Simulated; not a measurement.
# P (layers cut from the bulk crystal): band gap by G0W0 on PBE

Wanted: the fundamental gap of P (layers cut from the bulk crystal) with a many-body correction, and what it costs.

Program: an electronic-structure code. Level of theory: PBE, then G0W0 on it, plane waves, PAW. Results are calculated unless marked as measured.

### Step 1. The structure

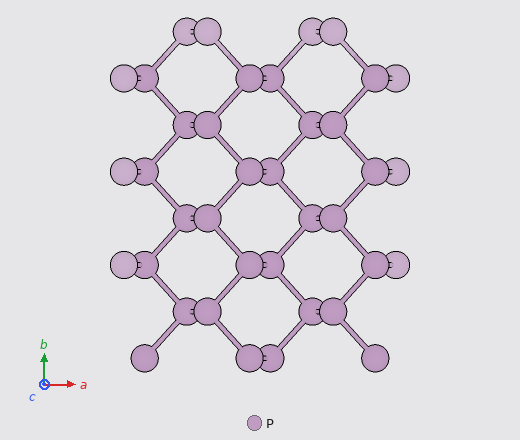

The starting structure, seen from above (phosphorus pink). 2×3×1 cells are drawn. Some periodic images of atoms are drawn too.

The cell holds 4 atoms: 4 P. Cell: a = 4.440 Å, b = 3.297 Å, c = 27.400 Å, α = 90.0°, β = 90.0°, γ = 90.0°. It derives from P. Vacuum lies along c.

The structure was relaxed with PBE-D3(BJ). The runs that relaxed it are not among those shown. The default PAW set here is soft_1. Its files were made with PBE. The Coulomb interaction is cut off across the vacuum.

### Step 2. Bands along the symmetry lines

Levels along a band path, at the cheap level, show where the edges lie and whether the meshes to come will hold them.

This step: DFT, PBE, plane waves, PAW.

input.yaml

```yaml
crystal:
  lattice:
    - [4.4396593299, 0.0, 0.0]
    - [0.0, 3.2973472277, 0.0]
    - [0.0, 0.0, 27.4]
  atoms:
    - { symbol: P, position: [0.4175149717, 0.3983795, 0.4612761587] }
    - { symbol: P, position: [0.0824850283, 0.8983795, 0.4612761587] }
    - { symbol: P, position: [0.9175149717, 0.8983795, 0.5387238413] }
    - { symbol: P, position: [0.5824850283, 0.3983795, 0.5387238413] }
  periodic: [true, true, false]
kpoints:
  mp_grid: { grid: [4, 6, 1] }
  band_path:
    path: [[0, 0, 0], [0.5, 0, 0], [0.5, 0.5, 0], [0, 0.5, 0], [0, 0, 0]]
    npoints: 10
hamiltonian:
  xc: pbe
  pseudopotentials: { kind: paw, paw: { folder: "./paw" } }
scf:
  occupations: { method: fermi_dirac, width: 0.02 }
  n_extra_bands: 5
output:
  eigenvalues: true
  write_density: true
  write_potential: true
  elf: true
  volumetric_format: npy
```

Started as:

```bash
$ dft run input.yaml --threads 3 --pin off --max-ram 92160MiB --backend cuda --events-out ev --progress --plain --runs-dir out --devices 1 --max-vram 13GiB
```

Numbers of over 12 decimals in the logs are rounded to 6 here.

What it wrote:

```text
scf.n_extra_bands = 5 over 10 filled bands (N_el = 20.0): the run solves 15 bands
GPUs: using 1 of 1 available (devices: 1).
Engine: dft, x86_64-unknown-linux-gnu
Pseudopotentials: kind: paw
Pseudopotential: P, paw, valence charge 5, recommended cutoff 420 eV (normal), <dir>
Functional definition: PBE
  parameter kappa = 0.804
  parameter beta = 0.066725
  exchange = pbe_x(kappa = kappa, mu = beta*pi^2/3)
  correlation = pbe_c(beta = beta)
device memory: the entry about to start is reckoned to put 1.7 GiB on a device that reports 69.2 GiB free (of which the cap on the GPU budget leaves the run 13.0 GiB)
GPU FFT provider: cuFFT
GPU libraries: cuBLAS 13.8.2, cuFFT 12.4.0, cuSOLVER 12.3.4
Crystal: 4 atoms, lattice volume = 401.111 Å³
Basis set: ecut = 420 eV, 7891 PW (Γ)
Bands: 15, of which v1, the nominal top of the filled ones, is band 10 counted from 1 (9 counted from 0)
Symmetry: 8 space group operations
Space group: Pmna (ITA 53), of the structure as read, at distance tolerance 7.4e-5 Å
k-points: 12 of 24
Non-local potential: P, projectors of the file, l = 0: 2, l = 1: 2, l = 2: 1
PAW form: soft (Blöchl's): semilocal exchange-correlation on the pseudo side does not see the compensation charge
PAW one-centre angular grid: P, 110 points (default); XC on 64 Gauss nodes
Initial density: superposition of atomic densities (neutral atoms: chi_scale 0, normalization atom)
Initial wavefunctions: pseudopotential atomic-orbital guess
GPU buffer pool allocated for 138240 grid points (all kernels)
GPU transforms: local potential and band sums: pruned to the plane-wave sphere, on 30×24×192
Functional: x = pbe(κ = 0.804, μ = 0.219515), c = pbe(β = 0.066725)
SCF iter   1: F=—  HF=-3022.824752 eV  |F-HF|=—  |Δ(HF+E_count)|=         —  Δρ=1.74e-2  dr2=9.01e-1  ethr=3.10e-3  ⟨swp⟩=17.3  Hψ=2394  notcnv=0
preconditioner: auto → Resta (q_TF=auto, 1.655 Å⁻¹)  ε∞=1.8  [insulator: Δε(μ)=0.891 eV  Ē_g=9.322 eV  σ=0.020 eV  W_gap=1.00  n_scr=28 (ndim 8)  ℏωp=8.3 eV  f_vac=0.742  D(μ)=0.00/eV (n_scr^D=0)  ε∞_Penn≈1.8  vacuum switching on, ρ_ref=6.3e-3 e/Å³]
SCF iter   2: F=—  HF=-3022.647699 eV  |F-HF|=—  |Δ(HF+E_count)|=   1.77e-1  Δρ=8.96e-3  dr2=2.27e-1  ethr=3.10e-3  ⟨swp⟩=1.4  Hψ=281  notcnv=0
SCF iter   3: F=—  HF=-3022.613390 eV  |F-HF|=—  |Δ(HF+E_count)|=   3.43e-2  Δρ=1.03e-3  dr2=5.16e-3  ethr=1.13e-3  ⟨swp⟩=3.8  Hψ=392  notcnv=0
SCF iter   4: F=—  HF=-3022.610983 eV  |F-HF|=—  |Δ(HF+E_count)|=   2.41e-3  Δρ=2.39e-4  dr2=4.39e-4  ethr=2.58e-5  ⟨swp⟩=3.5  Hψ=524  notcnv=0
SCF iter   5: F=—  HF=-3022.610946 eV  |F-HF|=—  |Δ(HF+E_count)|=   3.69e-5  Δρ=1.10e-4  dr2=7.83e-5  ethr=2.19e-6  ⟨swp⟩=3.2  Hψ=373  notcnv=0
SCF iter   6: F=—  HF=-3022.610911 eV  |F-HF|=—  |Δ(HF+E_count)|=   3.54e-5  Δρ=1.31e-5  dr2=7.88e-7  ethr=3.91e-7  ⟨swp⟩=3.0  Hψ=372  notcnv=0
SCF iter   7: F=—  HF=-3022.610911 eV  |F-HF|=—  |Δ(HF+E_count)|=   7.28e-7  Δρ=4.23e-6  dr2=1.39e-7  ethr=5.00e-10  ⟨swp⟩=9.1  Hψ=998  notcnv=0
SCF iter   8: F=-3022.610911 eV  HF=-3022.610911 eV  |F-HF|=8.04e-10  |Δ(HF+E_count)|=   3.18e-8  Δρ=4.18e-7  dr2=1.32e-9  ethr=5.00e-10  ⟨swp⟩=2.6  Hψ=379  notcnv=0
SCF 1 converged in 8 iterations: F = -3022.610911 eV  dr2 = 1.32e-9
  greatest PAW one-centre occupation: 0.807 electrons in one spin orbital (limit 2), on the P atom at site 3 (counted from 0), in its partial waves of l = 0
device memory: the entry about to start is reckoned to put 3.0 GiB on a device that reports 71.4 GiB free (of which the cap on the GPU budget leaves the run 13.0 GiB)
NSCF: frozen V_eff on 41 k-points, pencils in batches of 32, up to order 68
WARN: The output density's exchange-correlation potential varies sharply where the density is thin. Do not read a vacuum level from v_tot or v_xc, or from such a field of the output density. On a cell that repeats whose density bears no net charge and no dipole along the vacuum's axis use v_es (v_loc + v_h of the components); under efield.dipole_correction with no amplitude use v_es + v_field, which holds any externa [...]
SCF converged after 8 iterations
Free energy (F): -3022.610911 eV
Harris-Foulkes:  -3022.610911 eV  (|F-HF|=8.04e-10)
Internal energy: -3022.610911 eV  (E = F + TS)
E sigma→0 (E₀):  -3022.610911 eV
Fermi energy:    -4.542415 eV
--- Per-component energies (eV) ---
  E_band       = -222.417608
  E_kinetic    = 273.411202
  E_local      = -13751.125206  (includes V_loc(G=0)·N_el)
  E_nonlocal   = 130.265406
  E_hartree    = 6699.045587
  E_xc         = -290.313580
  E_vxc        = -242.281048  (∫ρ·V_xc dr)
  E_paw        = -2232.620133  (= ΣΔE_a)
  E_vpaw       = -30.781054  (= ΣTr[D̂ρ^β])
  E_aug_tail   = -0.000001  (compensation charges beyond the density's cutoff)
  E_ewald      = 6148.725814
  E_smearing   = -0.000000  (= −TS)
  E_closure    = -0.000000  (closes the sum)
  Σ components = -3022.610911   (vs F -3022.610911, Δ=0.00e0)
--- Band table (eV; the first three rows and the last of 12) ---
  k-point 0: bands = [... 6 lower, -8.3918, -6.7811, -6.6930, -4.9102, -4.1747, -3.3679, -2.2188, -1.4751, ... 1 higher]
  k-point 1: bands = [... 6 lower, -9.3157, -7.7687, -6.6423, -5.0576, -3.8573, -2.8787, -1.0948 (-1.0948°), -0.7389, ... 1 higher]
  k-point 2: bands = [... 6 lower, -8.5095, -7.7089, -6.7829, -5.8919, -3.9359, -3.0049, -2.7303, -2.2379, ... 1 higher]
  k-point 11: bands = [... 6 lower, -9.7725, -9.7725, -6.2127, -6.2127, -2.5119, -2.5119, -0.6695, -0.6695, ... 1 higher]
  ° read free of the cell's end (the report's vacuum.weakly_bound_levels)
```

Elapsed: 18 s, on 1 × NVIDIA H100 80GB HBM3 (shared by 6 runs) with 3 threads of AMD EPYC 7R13 (Zen 3), shared host; peak memory 0.97 GiB; 3.6 s of CPU time.

In the SCF lines HF is the Harris–Foulkes energy and dr2 the Hartree energy of the density residual, in eV; the loop may stop once dr2 is under the threshold and the program's other checks hold. Hψ counts applications of the Hamiltonian.

This step gave:

```yaml
filled_bands: 10
gap: 0.7343 eV
valence_top_at: k = (0.000, 0.050, 0.000)
conduction_bottom_at: Γ
least_direct_gap: 0.7355 eV
cell_height: 27.4 Å
thickness_between_outer_atoms: 2.122 Å
ionisation_potential_top_face: 4.909 eV
electron_affinity_top_face: 4.175 eV
```

The gap is indirect, with the least direct gap 0.001 eV higher.

The electronic bands at the labelled points (eV, zero at the top of the highest nominally filled band):

| point | band 7 | band 8 | band 9 | band 10 | band 11 | band 12 | band 13 | band 14 |
| --- | --- | --- | --- | --- | --- | --- | --- | --- |
| Γ | -3.48 | -1.87 | -1.78 | 0.00 | 0.73 | 1.54 | 2.69 | 3.43 |
| X | -2.58 | -2.58 | -1.05 | -1.05 | 2.07 | 2.07 | 3.46 | 3.46 |
| S | -4.86 | -4.86 | -1.30 | -1.30 | 2.40 | 2.40 | 4.24 | 4.24 |
| Y | -2.74 | -2.74 | -2.03 | -2.03 | 1.28 | 1.28 | 1.94 | 1.94 |
| Γ | -3.48 | -1.87 | -1.78 | 0.00 | 0.73 | 1.54 | 2.69 | 3.43 |

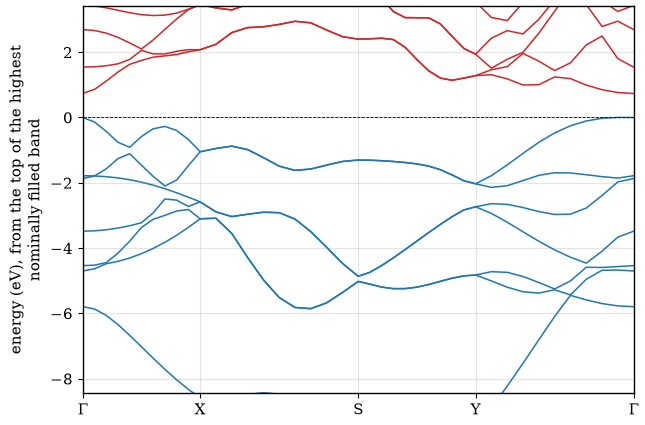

Electronic bands along the path; lines of filled and empty bands in two colours.

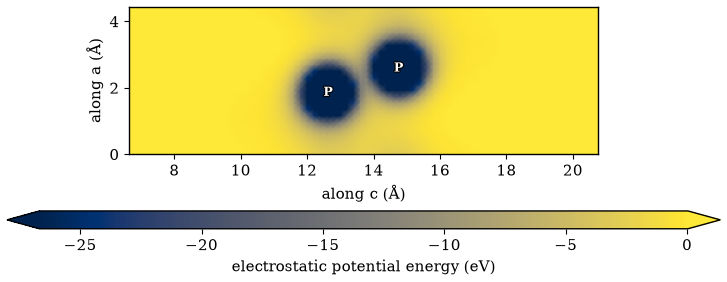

Electrostatic potential energy in the ca plane at fractional y = 0.398, with atoms of P within 0.2 Å of it. With pseudopotentials it is smooth inside the atoms' cores, unlike the true potential. The far vacuum is left out of the map.

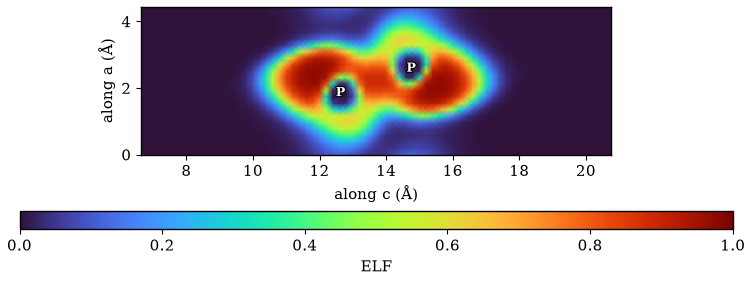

ELF in the ca plane at fractional y = 0.398, with atoms of P within 0.2 Å of it. It is the smooth field of the valence electrons, not physical close to the nuclei. The far vacuum is left out of the map.

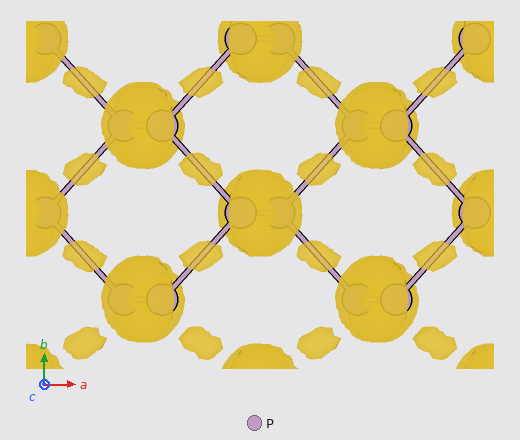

Surface of ELF = 0.85. 2×2×1 cells are drawn.

### Step 3. One-shot GW

Now the one-shot GW correction: screening in the RPA, then the self-energy of the levels asked for.

This step: G0W0 on PBE, plane waves, PAW.

input.yaml, the sections that differ from step 2:

```yaml
kpoints:
  mp_grid: { grid: [6, 8, 1] }
scf:
  occupations: { method: fixed }
  convergence: { dr2_threshold: 1.0e-10 }
gw:
  n_empty_bands: 651
  ecut_chi: 80.0
  qp_bands: [v2, c2]
  qp_kpoints: band_edges
  screening: { model: contour_deformation }
# crystal, hamiltonian: as in step 2
# output: removed
```

What it wrote:

```text
GPUs: using 1 of 1 available (devices: 1).
[...]
GPU FFT provider: cuFFT
GPU libraries: cuBLAS 13.8.2, cuFFT 12.4.0, cuSOLVER 12.3.4
Crystal: 4 atoms, lattice volume = 401.111 Å³
Basis set: ecut = 420 eV, 7891 PW (Γ)
Bands: 14, of which v1, the nominal top of the filled ones, is band 10 counted from 1 (9 counted from 0)
[... 1 set-up line as in the run before ...]
[...]
k-points: 20 of 48
[...]
GPU buffer pool allocated for 138240 grid points (all kernels)
[...]
SCF iter   1: F=—  HF=-3022.838823 eV  |F-HF|=—  |Δ(HF+E_count)|=         —  Δρ=1.74e-2  dr2=8.94e-1  ethr=3.10e-3  ⟨swp⟩=8.0  Hψ=2243  notcnv=0  defer=39
[...]
SCF iter  10: F=-3022.627271 eV  HF=-3022.627271 eV  |F-HF|=1.46e-11  |Δ(HF+E_count)|=   2.10e-9  Δρ=6.90e-8  dr2=2.74e-11  ethr=1.00e-12  ⟨swp⟩=12.3  Hψ=2489  notcnv=0
SCF 1 converged in 10 iterations: F = -3022.627271 eV  dr2 = 2.74e-11
[...]
NSCF: frozen V_eff on 20 k-points, pencils in batches of 32, up to order 56
the band table was solved once the SCF had ended and its energy, with any forces and stress, was formed, with the checks that follow a solve (2822 applications of the Hamiltonian). They found nothing against the state; the energy, forces and stress were not computed again (output.eigenvalues in the input reference)
[...]
NSCF: frozen V_eff on 20 k-points
G₀W₀ screening: q 1/20
[... further progress lines ...]
SCF converged after 10 iterations
Free energy (F): -3022.627271 eV
[...]
Internal energy: -3022.627271 eV  (E = F + TS)
E sigma→0 (E₀):  -3022.627271 eV
Fermi energy:    -4.918342 eV
[...]
--- Band table (eV; the first three rows and the last of 20) ---
  k-point 0: bands = [... 6 lower, -8.3992, -6.7885, -6.7002, -4.9183, -4.1810, -3.3742, -2.2249, -1.4836]
  k-point 1: bands = [... 6 lower, -9.2616, -7.5164, -6.7006, -4.9760, -4.0018, -2.4106, -1.9644, -1.0122]
  k-point 2: bands = [... 6 lower, -8.9711, -7.8881, -6.6103, -5.3910, -3.6760, -3.4785, -1.6637, -1.3132]
  k-point 19: bands = [... 6 lower, -9.7804, -9.7804, -6.2207, -6.2207, -2.5186, -2.5186, -0.6775, -0.6775]
--- G₀W₀: contour deformation, 7 samples at zero and on the imaginary axis and 1 off it, 48 q-points, 651 empty bands' worth ---
  eigenvalues of the whole cell's RPA ε∞ on this k-mesh (on a slab, of 1 + 4πα/V) = 1.1592, 3.1941, 6.1142; static W/v taken at q = 0 is 0.448665
  bands read: the sum over 661 bands ends inside a degenerate multiplet in 8 slots, whose members it reads at an even weight; the widest, k=4: bands 661 to 662 (counted from 1) at 1/2 each
  gw.qp_kpoints: band_edges: 10 of 20 stored k-points solved, in 1 pass; an edge of the gap read off the rows below is read off those points alone
    valence top: of the k-points left out ik 11 came nearest to being solved in a further pass, in band 10 (counted from 1, as in the quasiparticle table): it holds the edge there only if its correction is more favourable than any solved in that band by at least 0.653 eV; those differ by 0.084 eV
    conduction bottom: of the k-points left out ik 4 came nearest to being solved in a further pass, in band 11 (counted from 1, as in the quasiparticle table): it holds the edge there only if its correction is more favourable than any solved in that band by at least 0.514 eV; those differ by 0.199 eV
    ik  band        ε_KS         Σx   Σc(E_QP)       V_xc       Z   E_QP_lin       E_QP  E_QP is
     0     9     -6.7002   -16.9133     1.5187   -15.0172  0.6868    -7.0953    -7.0775  root
     0    10     -4.9183   -15.1075     0.9477   -13.7547  0.6872    -5.3447    -5.3234  root
     0    11     -4.1810    -7.7238    -3.1938   -11.2879  0.7017    -3.7940    -3.8108  root
     0    12     -3.3742    -7.9056    -3.9947   -12.3603  0.7004    -2.8836    -2.9142  root
     1     9     -6.7006   -14.8485     1.9065   -12.4396  0.6611    -7.2475    -7.2031  root
     1    10     -4.9760   -15.4868     1.0492   -14.0320  0.6852    -5.4030    -5.3816  root
     1    11     -4.0018    -7.6782    -3.2901   -11.3497  0.7007    -3.6028    -3.6204  root
     1    12     -2.4106    -8.6782    -4.2616   -13.4397  0.6772    -1.8696    -1.9106  root
     2     9     -6.6103   -15.2853     1.8646   -12.9266  0.6662    -7.1444    -7.1045  root
     2    10     -5.3910   -15.6273     1.2323   -13.9792  0.6807    -5.8294    -5.8068  root
     2    11     -3.6760    -8.1720    -3.6956   -12.2966  0.6990    -3.2220    -3.2470  root
     2    12     -3.4785    -7.6075    -3.5650   -11.5827  0.6961    -3.0463    -3.0683  root
     3     9     -6.9351   -15.3692     1.8383   -13.0681  0.6585    -7.4309    -7.3979  root
     3    10     -6.1935   -15.4650     1.5363   -13.4933  0.6691    -6.6558    -6.6289  root
     3    11     -3.8493    -7.9142    -3.4171   -11.6972  0.7028    -3.4673    -3.4834  root
     3    12     -3.1606    -7.2430    -3.9325   -11.5927  0.6992    -2.7192    -2.7434  root
     5     9     -6.0636   -15.3119     1.5432   -13.3068  0.6726    -6.5584    -6.5255  root
     5    10     -5.7929   -14.7326     1.1610   -13.1734  0.6731    -6.2124    -6.1911  root
     5    11     -3.4349    -7.8420    -3.2377   -11.4191  0.6944    -3.0815    -3.0956  root
     5    12     -3.2421    -7.7021    -4.0726   -12.2407  0.7004    -2.7442    -2.7761  root
     9     9     -6.4739   -15.5550     1.7689   -13.3152  0.6661    -6.9784    -6.9449  root
     9    10     -6.4739   -15.5550     1.7689   -13.3152  0.6661    -6.9784    -6.9449  root
     9    11     -3.6522    -7.6323    -3.7242   -11.7663  0.7017    -3.2203    -3.2424  root
     9    12     -3.6522    -7.6323    -3.7242   -11.7663  0.7017    -3.2203    -3.2424  root
    10     9     -6.9316   -15.3322     1.9747   -12.9340  0.6390    -7.3866    -7.3551  root
    10    10     -5.1941   -15.8167     1.1672   -14.2328  0.6882    -5.6332    -5.6107  root
    10    11     -3.0225    -9.3732    -4.0878   -13.9995  0.6963    -2.4340    -2.4839  root
    10    12     -3.0022    -7.9860    -3.9508   -12.3955  0.6949    -2.5122    -2.5435  root
    13     9     -6.8308   -15.1437     1.9617   -12.6980  0.6566    -7.3542    -7.3148  root
    13    10     -6.0304   -15.5399     1.6309   -13.4418  0.6724    -6.5298    -6.4977  root
    13    11     -3.0668    -7.9318    -3.8485   -12.2104  0.6944    -2.6101    -2.6367  root
    13    12     -2.2938    -7.4079    -4.0918   -11.9411  0.6842    -1.8226    -1.8525  root
    16     9     -5.8259   -15.9415     1.4019   -14.1189  0.6817    -6.2707    -6.2464  root
    16    10     -5.8259   -15.9415     1.4019   -14.1189  0.6817    -6.2707    -6.2464  root
    16    11     -2.2043    -8.7565    -4.3336   -13.6152  0.6794    -1.6328    -1.6791  root
    16    12     -2.2043    -8.7565    -4.3336   -13.6152  0.6794    -1.6328    -1.6791  root
    19     9     -6.2207   -15.4932     1.7666   -13.2443  0.6682    -6.7388    -6.7030  root
    19    10     -6.2207   -15.4932     1.7666   -13.2443  0.6682    -6.7388    -6.7030  root
    19    11     -2.5186    -7.4329    -3.9814   -11.8556  0.6893    -2.0491    -2.0773  root
    19    12     -2.5186    -7.4329    -3.9814   -11.8556  0.6893    -2.0491    -2.0773  root
```

Wall time 83 s (1 × NVIDIA H100 80GB HBM3 (shared by 6 runs) with 3 threads); peak memory 4.1 GiB.

This step gave:

```
bands summed                                 : 661
plane waves in the screening matrix          : 653
q-points in the mesh                         : 48
G0W0 gap on the mesh                         : 1.513 eV
k of the valence top                         : 0, 0, 0
k of the conduction bottom                   : 0, 0, 0
starting gap on the mesh                     : 0.7373 eV
Z at the valence top                         : 0.6872
Z at the conduction bottom                   : 0.7017
least direct G0W0 gap on the computed points : 1.513 eV
```

The gap on the mesh goes from 0.74 eV to 1.51 eV, a correction of +0.78 eV. Between the two edge states, bare exchange in place of the xc potential would open the gap by 4.92 eV, and correlation takes back 4.14 eV.

Limits: finite bands, cutoff and mesh; coarse mesh for a sheet. v1 is the top filled band, c1 the lowest empty one. The levels before and after the correction (eV, zero at the valence-band top of each column):

|  | conduction bottom | valence top |
| --- | --- | --- |
| Kohn-Sham | 0.74 | 0.00 |
| G0W0 | 1.51 | 0.00 |

|  | level | occupation | energy (eV) |
| --- | --- | --- | --- |
| Kohn-Sham | Γ v2 | 2 | -1.782 |
| Kohn-Sham | Γ v1 | 2 | 0.000 |
| Kohn-Sham | Γ c1 | 0 | 0.737 |
| Kohn-Sham | Γ c2 | 0 | 1.544 |
| G0W0 | Γ v2 | 2 | -1.754 |
| G0W0 | Γ v1 | 2 | 0.000 |
| G0W0 | Γ c1 | 0 | 1.513 |
| G0W0 | Γ c2 | 0 | 2.409 |

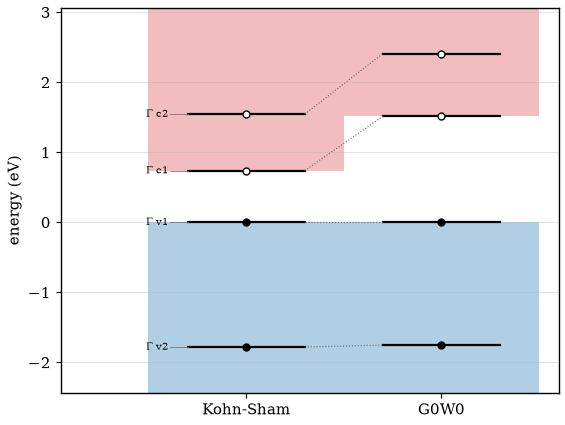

Levels before and after the correction. Shaded: valence and conduction bands. Filled marks are occupied levels, open marks empty ones.

The parts of the quasiparticle energy at the two band edges (eV; QP = start + Σx + Σc − Vxc):

| run | edge | start | Σx | Σc | Vxc | Z | QP |
| --- | --- | --- | --- | --- | --- | --- | --- |
| G0W0 | valence top | -4.92 | -15.11 | 0.95 | -13.75 | 0.69 | -5.32 |
| G0W0 | conduction bottom | -4.18 | -7.72 | -3.19 | -11.29 | 0.70 | -3.81 |

### Step 4. Results

```json
{
  "PBE gap": "0.73 eV, indirect (only 1 meV under the direct gap)",
  "G0W0 gap on the mesh": "1.51 eV, from k = Γ to k = Γ",
  "GW settings": "6×8×1 mesh, 651 empty bands, screening to 80 eV",
  "known limits": "not at the basis limit; coarse mesh for a sheet"
}
```

In words: G0W0 changes the gap by +0.78 eV, from 0.74 eV to 1.51 eV on the mesh: the valence edge shifts by −0.41 eV and the conduction edge by +0.37 eV on the run's own scale; in a sheet such absolute shifts are far from their band limit. Z is 0.69 and 0.70 at the edges. The GW step took 83 s, about 4.7 times the 18 s of the PBE step. Bands and cutoff are finite, so the gap is not at the basis limit. The miss can reach some tenths of an eV and take either sign; the mesh is an error of its own. The mesh in the plane is coarse for a sheet; gap and any exciton binding can still move on denser ones.

[Paths, hosts, dates, memory and timing lines, banners, echoed tables and standing remarks are left out of the program output.]

[Logs are printed without paths, hosts, clocks, repeated set-up lines and the standing remarks that a program may print on its own settings, such as how far it seeks lower states.]

[Runs of the session that timed out or met a known fault of the program may be left out.]

[Cells called generated may have been cut or substituted from an entry of the Crystallography Open Database or the Materials Project.]

[Hosts, paths, dates, database ids (printed as entryN), source tags and the programs' standing remarks are cut or masked in the printed files.]
